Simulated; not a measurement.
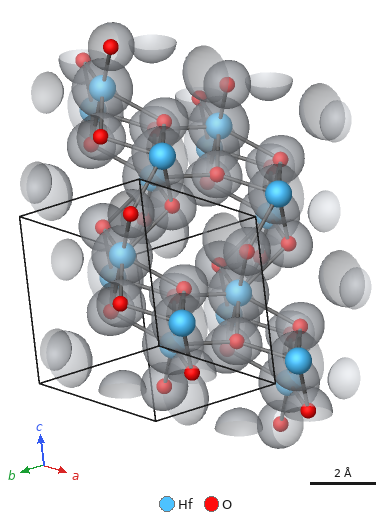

Figure. HfO₂. Isosurface of the valence pseudo-density at 1 e/Å³ (grey), seen at an oblique angle. Sticks mark near contacts.

Space group P2₁/c.

All numbers below come from DFT r2SCAN, scalar-relativistic, plane waves, PAW.

The density is the valence pseudo-density of a PAW calculation; it isn't the true density close to the nuclei.

Question: What does this surface tell about the bonding?

Answer: At this value the density breaks into separate islands; it holds about 80 % of the electrons treated as valence (semicore included). It bridges none of the near contacts. It is pinched off along the shortest Hf–O (2.04 Å), Hf–O (2.14 Å) and Hf–O (2.24 Å) contacts. On the grid the lowest density along these lines, outside the cores, is 0.8 e/Å³ (Hf–O, 2.04 Å), 0.62 e/Å³ (Hf–O, 2.14 Å) and 0.47 e/Å³ (Hf–O, 2.24 Å).

Question: Does the calculation give a band gap?

Answer: It is gapped, with a Kohn–Sham gap of 4.6 eV on the k-point mesh, an upper bound to the gap of this method.

The r2SCAN cell relaxation behind this (12 atoms in its input) took 2.2 min of wall time on 8 threads of Arm Neoverse N1, with a peak memory of 1.6 GiB. Launch command: `dft run input.yaml --threads 8 --pin off --max-ram 12288MiB --backend cpu --events-out ev --progress --plain --runs-dir out`. The host was shared, and the program was a development build.
